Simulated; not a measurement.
# Which axis? Three views of LaRh₃B₂

LaRh₃B₂ in the hexagonal space group P6/mmm, with a = 5.410 Å and c = 3.095 Å. Cell and atoms were relaxed with LDA.

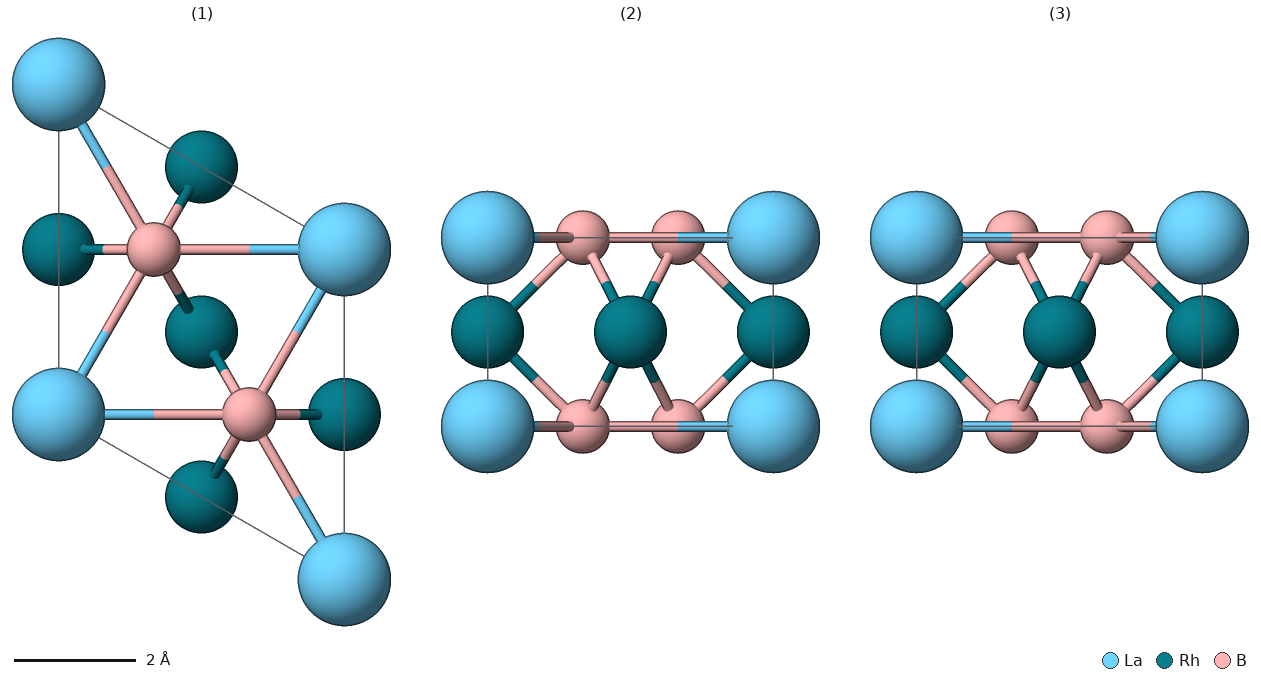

## Questions

1. Which panel looks down c?

## Answers

1. Panel (1). Down c the outline of a hexagonal cell is a rhombus with angles of 60° and 120°, 5.41 Å on a side. The other two show rectangles of 4.69 by 3.10 Å, since a and b make an angle of 120° and so one of them is seen foreshortened.

Atoms that lie behind one another merge in such a view: the 17 balls drawn show at 11 places down a, 11 places down b and 11 places down c.

Cost of the run (cell relaxation, LDA, LaB2Rh3, 6 atoms, k-mesh 6×6×8, cutoff 420 eV): 10 s of wall time on 4 threads of Arm Neoverse V2, shared host.
